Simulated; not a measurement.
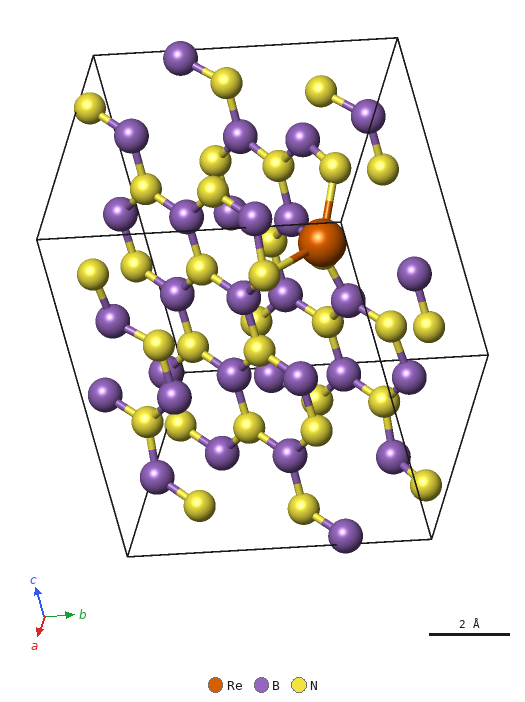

Figure 1. The input geometry (ball-and-stick view of the cell of the calculation, seen at an oblique angle). An atom can appear more than once, as a periodic image.

**Run report: ReB23N24, single-point calculation (part 1 of 2)**

System: ReB23N24 (defect cell, 48 atoms in the cell).
Method: DFT PBE, scalar-relativistic, plane waves, PAW, spin-polarised.

The structure derives from an entry of the Crystallography Open Database.

### Input file
```yaml
crystal:
  lattice:
    - [3.74736, -2.163539, -6.6357]
    - [3.74736, -2.163539, 6.6357]
    - [-7.49472, -4.327079, 0.0]
  atoms:
    - { symbol: Re, position: [0.8112359637, 0.8542146537, 0.8333879095], spin: 0.2 }
    - { symbol: B, position: [0.1986920526, 0.4703936496, 0.8334032381] }
    - { symbol: B, position: [0.3697608076, 0.619475772, 0.6628996101] }
    - { symbol: B, position: [0.8787045915, 0.1278116271, 0.6656597837] }
    - { symbol: B, position: [0.0241417103, 0.3080002967, 0.4999950618] }
    - { symbol: B, position: [0.5371068711, 0.7875149475, 0.4953749721] }
    - { symbol: B, position: [0.6955479853, 0.97001654, 0.3352192234] }
    - { symbol: B, position: [0.1936526747, 0.4682651315, 0.3315823076] }
    - { symbol: B, position: [0.3575297785, 0.641426552, 0.1668201892] }
    - { symbol: B, position: [0.8751788057, 0.125512501, 0.171439252] }
    - { symbol: B, position: [0.0463832481, 0.2955859822, 0.0011340805] }
    - { symbol: B, position: [0.5402984768, 0.789903255, 0.0039125751] }
    - { symbol: B, position: [0.6258642783, 0.3734738987, 0.8338619326] }
    - { symbol: B, position: [0.1290650139, 0.8780834674, 0.8338909448] }
    - { symbol: B, position: [0.292097018, 0.0438822151, 0.666740514] }
    - { symbol: B, position: [0.7903658016, 0.5417934722, 0.6652978595] }
    - { symbol: B, position: [0.9590242364, 0.71070607, 0.4988896774] }
    - { symbol: B, position: [0.4569062584, 0.2121447661, 0.5009069159] }
    - { symbol: B, position: [0.6235098329, 0.3799238917, 0.333560703] }
    - { symbol: B, position: [0.1238618174, 0.8802131256, 0.3341976149] }
    - { symbol: B, position: [0.2941011447, 0.0456182792, 0.1688608874] }
    - { symbol: B, position: [0.7898628727, 0.5451107292, 0.1668433195] }
    - { symbol: B, position: [0.9589686503, 0.7103788547, 0.0024567163] }
    - { symbol: B, position: [0.4592933453, 0.2109517252, 0.0010081379] }
    - { symbol: "N", position: [0.4593998576, 0.2084496982, 0.8338726678] }
    - { symbol: "N", position: [0.9751913555, 0.6945616336, 0.8338953812] }
    - { symbol: "N", position: [0.1268712411, 0.8758443417, 0.6655671684] }
    - { symbol: "N", position: [0.6252634559, 0.3744293474, 0.667414104] }
    - { symbol: "N", position: [0.7922060436, 0.5445465494, 0.4990686556] }
    - { symbol: "N", position: [0.2896095756, 0.0466506709, 0.5005864412] }
    - { symbol: "N", position: [0.4572031434, 0.2141244618, 0.3347709945] }
    - { symbol: "N", position: [0.9563127307, 0.7132237879, 0.3329761303] }
    - { symbol: "N", position: [0.1270629711, 0.8792958224, 0.1686796728] }
    - { symbol: "N", position: [0.6229191999, 0.3799078418, 0.1671601717] }
    - { symbol: "N", position: [0.7916729241, 0.5409688358, 0.0003278054] }
    - { symbol: "N", position: [0.2953284821, 0.0440335779, 0.0021932493] }
    - { symbol: "N", position: [0.9136474862, 0.1190278506, 0.8334173313], spin: 0.2 }
    - { symbol: "N", position: [0.3728343912, 0.6282497621, 0.8334077221] }
    - { symbol: "N", position: [0.5461445245, 0.7530634915, 0.6502690982], spin: 0.2 }
    - { symbol: "N", position: [0.0292451885, 0.3073401948, 0.6665259516] }
    - { symbol: "N", position: [0.1902343142, 0.4707704446, 0.4979295213] }
    - { symbol: "N", position: [0.7041958909, 0.9613182667, 0.5012470439] }
    - { symbol: "N", position: [0.8591250321, 0.1398549747, 0.3355845147] }
    - { symbol: "N", position: [0.356881873, 0.6377305878, 0.3312297147] }
    - { symbol: "N", position: [0.5257621934, 0.8061863472, 0.1688843994] }
    - { symbol: "N", position: [0.0362681895, 0.2935361265, 0.1655517498] }
    - { symbol: "N", position: [0.1960793524, 0.4742553075, 0.0002862951] }
    - { symbol: "N", position: [0.7294429821, 0.9360435564, 0.0166252314], spin: 0.2 }
magnetization:
  spin_polarized: true
basis:
  ecutwfc: 420
  fft_grid_basis: typed
kpoints:
  mp_grid: { grid: [2, 2, 2] }
hamiltonian:
  xc: pbe
  pseudopotentials: { kind: paw }
scf:
  occupations: { method: gaussian, width: 0.05 }
output:
  forces: true
  stress: false
  eigenvalues: true
  bader: true
  write_density: true
  volumetric_format: npy
  populations: true
```

Hardware: 4 threads of Intel Xeon (Granite Rapids), 32 GiB of memory available, shared host.

Command:
```bash
dft run input.yaml --threads 4 --pin off --max-ram 10240MiB --backend cpu --events-out ev --progress --plain --runs-dir out
```

### Log
```
Engine: dft, x86_64-unknown-linux-gnu
Pseudopotentials: kind: paw
Pseudopotential: Re, paw, valence charge 15, recommended cutoff 420 eV (normal), Re.paw
Pseudopotential: B, paw, valence charge 3, recommended cutoff 420 eV (normal), B.paw
Pseudopotential: N, paw, valence charge 5, recommended cutoff 420 eV (normal), N.paw
Functional definition: PBE
  parameter kappa = 0.804
  parameter beta = 0.06672455060314922
  exchange = pbe_x(kappa = kappa, mu = beta*pi^2/3)
  correlation = pbe_c(beta = beta)
Crystal: 48 atoms, lattice volume = 430.395 Å³
Basis set: ecut = 420 eV, 8413 PW (Γ), exchange–correlation on 108×108×120 points (8 copies of the dense FFT grid, shifted against one another)
Bands: 151, of which v1, the nominal top of the filled ones, is band 102 counted from 1 (101 counted from 0)
Symmetry: 1 space group operations
Space group: P1 (ITA 1), of the structure as read, at distance tolerance 7.6e-5 Å
Magnetic group: BNS 1.1 (UNI 1), of the structure as read, at distance tolerance 7.6e-5 Å
k-points: 8
Non-local potential: Re, projectors of the file, l = 0: 3, l = 1: 2, l = 2: 2, l = 3: 1
Non-local potential: B, projectors of the file, l = 0: 2, l = 1: 2, l = 2: 1
Non-local potential: N, projectors of the file, l = 0: 2, l = 1: 2, l = 2: 1
PAW form: soft (Blöchl's): semilocal exchange-correlation on the pseudo side does not see the compensation charge
PAW one-centre angular grid: Re, 590 points (default); XC on 64 Gauss nodes
PAW one-centre angular grid: B, 110 points (default); XC on 64 Gauss nodes
PAW one-centre angular grid: N, 110 points (default); XC on 64 Gauss nodes
Initial density: superposition of atomic densities (chi_scale 0.1, normalization cell, long waves kept (reshape's long-wave potential 0.23 eV rms))
Starting moments: Σ|m| = 0.8 μB on 4 of 48 sites
Initial wavefunctions: pseudopotential atomic-orbital guess
Functional: x = pbe(κ = 0.804, μ = 0.2195149727645171), c = pbe(β = 0.06672455060314922)
SCF iter   1: F=—  HF=-23728.976002 eV  |F-HF|=—  |Δ(HF+E_count)|=         —  Δρ=7.04e-2 (↑6.95e-2 ↓7.04e-2)  dr2=8.39e1  dr2_m=6.99e-2  M=0.000 μB ∫|m|=0.071 μB  β_m=0.30  ethr=3.10e-3  ⟨swp⟩=5.5  Hψ=10249  notcnv=0  defer=392
Mixer restart at iter 1: flushing history
preconditioner: auto → Resta (q_TF=auto, 2.409 Å⁻¹)  ε∞=3.4  [insulator: Δε(μ)=0.805 eV  Ē_g=16.292 eV  σ=0.050 eV  W_gap=1.00  n_scr=94 (ndim 8)  ℏωp=25.1 eV  f_vac=0.000  D(μ)=0.00/eV (n_scr^D=0)  ε∞_Penn≈3.4]
spin=Collinear: Resta preconditioning applied to the charge; magnetization (m = ρ↑ − ρ↓) channel mixes plain (no charge-response kernel on spin).
SCF iter   2: F=—  HF=-23718.969620 eV  |F-HF|=—  |Δ(HF+E_count)|=    1.00e1  Δρ=4.25e-2 (↑4.13e-2 ↓4.25e-2)  dr2=3.01e1  dr2_m=3.54e-2  M=0.000 μB ∫|m|=0.055 μB  β_m=0.49  ethr=3.10e-3  ⟨swp⟩=3.0  Hψ=4456  notcnv=0  defer=678
SCF iter   3: F=—  HF=-23721.001617 eV  |F-HF|=—  |Δ(HF+E_count)|=    2.03e0  Δρ=1.37e-2 (↑1.33e-2 ↓1.37e-2)  dr2=3.22e0  dr2_m=3.22e-3  M=0.000 μB ∫|m|=0.023 μB  β_m=0.65  ethr=3.10e-3  ⟨swp⟩=3.0  Hψ=4221  notcnv=0  defer=678
SCF iter   4: F=—  HF=-23721.472935 eV  |F-HF|=—  |Δ(HF+E_count)|=   4.71e-1  Δρ=3.22e-3 (↑3.22e-3 ↓3.17e-3)  dr2=1.44e-1  dr2_m=9.34e-6  M=0.000 μB ∫|m|=0.004 μB  β_m=0.83  ethr=1.58e-3  ⟨swp⟩=2.0  Hψ=4144  notcnv=0  defer=702
SCF iter   5: F=—  HF=-23721.544446 eV  |F-HF|=—  |Δ(HF+E_count)|=   7.15e-2  Δρ=8.02e-4 (↑8.01e-4 ↓8.02e-4)  dr2=1.11e-2  dr2_m=3.08e-7  M=0.000 μB ∫|m|=0.001 μB  β_m=0.84  ethr=7.08e-5  ⟨swp⟩=2.0  Hψ=3758  notcnv=0  defer=702
SCF iter   6: F=—  HF=-23721.551738 eV  |F-HF|=—  |Δ(HF+E_count)|=   7.29e-3  Δρ=4.05e-4 (↑4.05e-4 ↓4.04e-4)  dr2=2.48e-3  dr2_m=4.76e-8  M=0.000 μB ∫|m|=0.000 μB  β_m=0.84  ethr=5.45e-6  ⟨swp⟩=2.0  Hψ=3966  notcnv=0  defer=702
SCF iter   7: F=—  HF=-23721.553082 eV  |F-HF|=—  |Δ(HF+E_count)|=   1.34e-3  Δρ=1.39e-4 (↑1.39e-4 ↓1.39e-4)  dr2=3.37e-4  dr2_m=2.63e-9  M=0.000 μB ∫|m|=0.000 μB  β_m=0.83  ethr=1.22e-6  ⟨swp⟩=2.0  Hψ=3865  notcnv=0  defer=702
SCF iter   8: F=—  HF=-23721.553247 eV  |F-HF|=—  |Δ(HF+E_count)|=   1.65e-4  Δρ=4.59e-5 (↑4.59e-5 ↓4.59e-5)  dr2=3.62e-5  dr2_m=3.47e-10  M=0.000 μB ∫|m|=0.000 μB  β_m=0.79  ethr=1.65e-7  ⟨swp⟩=2.0  Hψ=3867  notcnv=0  defer=702
SCF iter   9: F=—  HF=-23721.553272 eV  |F-HF|=—  |Δ(HF+E_count)|=   2.46e-5  Δρ=1.13e-5 (↑1.13e-5 ↓1.12e-5)  dr2=2.41e-6  dr2_m=2.20e-10  M=0.000 μB ∫|m|=0.000 μB  β_m=0.90  ethr=1.77e-8  ⟨swp⟩=2.0  Hψ=3850  notcnv=0  defer=702
SCF iter  10: F=—  HF=-23721.553275 eV  |F-HF|=—  |Δ(HF+E_count)|=   2.92e-6  Δρ=5.09e-6 (↑5.09e-6 ↓5.03e-6)  dr2=4.14e-7  dr2_m=2.25e-11  M=0.000 μB ∫|m|=0.000 μB  β_m=0.84  ethr=1.18e-9  ⟨swp⟩=2.0  Hψ=4048  notcnv=0  defer=702
SCF iter  11: F=—  HF=-23721.553275 eV  |F-HF|=—  |Δ(HF+E_count)|=   1.67e-7  Δρ=1.24e-6 (↑1.24e-6 ↓1.23e-6)  dr2=2.95e-8  dr2_m=2.65e-12  M=0.000 μB ∫|m|=0.000 μB  β_m=0.88  ethr=2.03e-10  ⟨swp⟩=2.0  Hψ=3894  notcnv=0  defer=702
SCF iter  12: F=-23721.553275 eV  HF=-23721.553275 eV  |F-HF|=3.70e-9  |Δ(HF+E_count)|=   2.00e-8  Δρ=7.32e-7 (↑7.26e-7 ↓7.32e-7)  dr2=9.08e-9  dr2_m=1.09e-13  M=0.000 μB ∫|m|=0.000 μB  ethr=1.44e-11  ⟨swp⟩=18.9  Hψ=18497  notcnv=0
SCF 1 converged in 12 iterations: F = -23721.553275 eV  dr2 = 9.08e-9
  greatest PAW one-centre occupation: 1.000 electrons in one spin orbital (limit 2), on the Re atom at site 0 (counted from 0), in its partial waves of l = 0
```

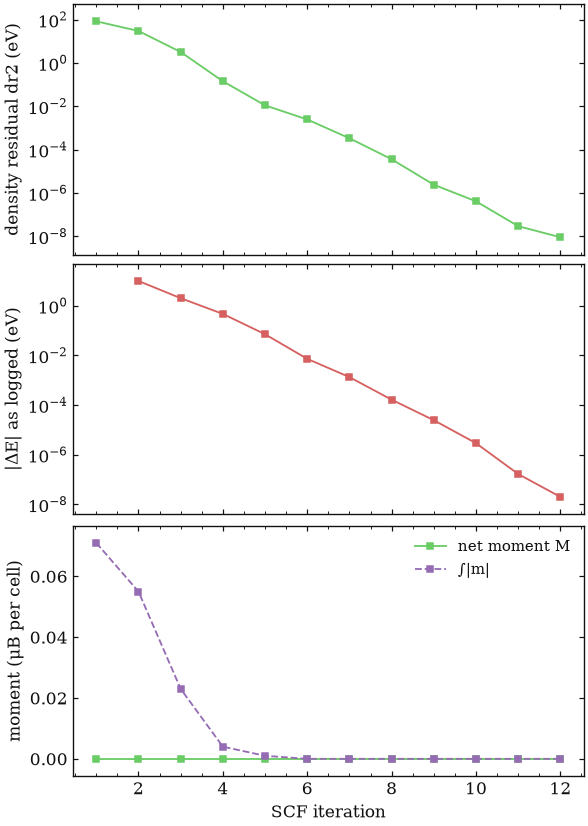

Figure 2. Convergence of the self-consistent field: density residual dr2, size of the energy change and magnetic moment against the SCF iteration. The residual falls at every step. The net moment stays at 0.0 μB per cell, and ∫|m| falls to zero.

```
WARN: the starting moments were not kept: the SCF closed with an absolute magnetisation of 8.7e-7 μB, where they sum to 0.8 μB in size (4 sites). That is at most 0.1 of that sum. Measured as dr2_m measures the in/out step, that magnetisation stands 4.3e-14 eV from none, at or under the dr2_threshold of 1.0e-7 eV: it is no larger than a step whose dr2_m would equal this threshold. The system may hold no moment; this SCF shows only that its start led to no more than that. To try another start: raise the starting moments (crystal.atoms[].spin, magnetization.per_species, magnetization.initial_magnetization, or on a non-collinear deck that types none of these the spinor_matrix: blocks that start its atoms; where the total moment is fixed, keep their sum and leave initial_magnetization as it is; typed ones take the place of any that the run laid by itself, positive ones on a crystal's lanthanoids without a Hubbard term where scf.initial_density.shell_occupations: [] is typed) or, if the notice of its spin-set hold's release reads "site moments contracting" or "site moments show no strong build", lengthen the hold (scf.mixing.spin_hold: { on: { confirm: 4 } }). Each may lead to a state that holds a moment. A second SCF, from the converged charge density, with the starting moments and any scf.initial_density.shell_occupations laid on it anew, would have followed, and was not run: the deck does not ask for one (magnetization.retry_lost_moments is false, the default). To let it run, set magnetization.retry_lost_moments: true and run the deck again, where that key's refused combinations let it; where memory then withholds it, that run's warning says so.
SCF converged after 12 iterations
Magnetization: 0.0000 μB (102.0000 up, 102.0000 down)
Absolute magnetization: 0.0000 μB (∫|ρ↑−ρ↓|, with the PAW one-centre terms)
Spin contamination: 0.0000 ħ² per cell (⟨S²⟩ above its minimum at these occupations)
Per-site moments (μB) at R_I (Å): [(6.909009974965285e-8, 0.7919436781545546), (-6.202651145918311e-10, 0.5942570691597178), (1.041179668766359e-8, 0.5889093087443358), (1.0235623176983685e-8, 0.5892248225270332), (-1.1165634308915008e-9, 0.5907737127164571), (9.932511462753144e-9, 0.5891190920299759), (-8.572582049318352e-10, 0.5946363349620571), (-3.721957704638952e-10, 0.5946474703800116), (-1.4530300986673119e-9, 0.5907788949121022), (9.704612427296522e-9, 0.5891339259296937), (1.0029116665888887e-8, 0.5891507592830707), (9.876429709634224e-9, 0.5889878290905783), (-2.4819698775714947e-9, 0.5917129192952307), (-7.710497314783028e-9, 0.5969326481930524), (-1.8150254129936348e-9, 0.5928156553432334), (-6.714948569809758e-9, 0.5972712580362278), (-1.860259352899427e-9, 0.5922849149143775), (-1.5133698640846378e-9, 0.5925310817790354), (-1.4397288681868555e-9, 0.5930076969341982), (-1.819251538049661e-9, 0.5930284726215338), (-2.1907162248020487e-9, 0.5922681142498344), (-1.9293933597120003e-9, 0.5925876181919512), (-8.103774322781515e-9, 0.5972571437603192), (-1.7325033019792837e-9, 0.5927814332801017), (3.728776714849983e-9, 0.5917129192952307), (1.452732565856028e-8, 0.6076751731877605), (3.4848850952663506e-9, 0.5928156553432334), (4.120227813970129e-9, 0.5925310817790354), (3.3282766388159405e-9, 0.5930076969341982), (2.2851637088559846e-9, 0.5934541872571857), (2.137042571176118e-9, 0.5922681142498344), (2.3200637867667177e-9, 0.5922849149143775), (3.963497416432689e-9, 0.5930284726215338), (2.557335266285779e-9, 0.5934404871097346), (3.916564613944578e-9, 0.5925876181919512), (3.6745173771018563e-9, 0.5927814332801017), (-5.84153631469562e-8, 0.5891507592830707), (-4.021409909875697e-9, 0.5942570691597178), (-5.527929841581336e-8, 0.5889093087443358), (-1.9160420284696035e-9, 0.5907737127164571), (-2.630715797701514e-9, 0.5907850008274501), (-4.246619012837312e-9, 0.5946363349620571), (-1.8244537739760997e-9, 0.5908935582659994), (-1.5663527414868957e-9, 0.5908894814571004), (-9.109082168040737e-10, 0.5907909040865355), (-5.417690227963313e-9, 0.5946474703800116), (-1.7705733966153156e-9, 0.5907788949121022), (-5.523749285100075e-8, 0.5889878290905783)]
Free energy (F): -23721.553275 eV
Harris-Foulkes:  -23721.553275 eV  (|F-HF|=3.70e-9)
Internal energy: -23721.553275 eV  (E = F + TS)
E sigma→0 (E₀):  -23721.553275 eV
Fermi energy:    7.962251 eV
--- Per-component energies (eV) ---
  E_band       = -633.932678
  E_kinetic    = 4916.010508
  E_local      = -10132.022155  (includes V_loc(G=0)·N_el)
  E_nonlocal   = 1430.754881
  E_hartree    = 3429.851552
  E_xc         = -2589.331481
  E_vxc        = -3017.735766  (∫ρ·V_xc dr)
  E_paw        = -13545.826111  (= ΣΔE_a)
  E_vpaw       = -690.646937  (= ΣTr[D̂ρ^β])
  E_aug_tail   = 0.002276  (compensation charges beyond the density's cutoff)
  E_ewald      = -7230.992745
  E_smearing   = -0.000000  (= −TS)
  E_closure    = -0.000000  (closes the sum)
  Σ components = -23721.553275   (vs F -23721.553275, Δ=0.00e0)
```

Run time: the run behind this (48 atoms in its input) took 2 min of wall time on 4 threads of Intel Xeon 6975P-C (Granite Rapids). The machine was shared with other jobs. The program was a development build.
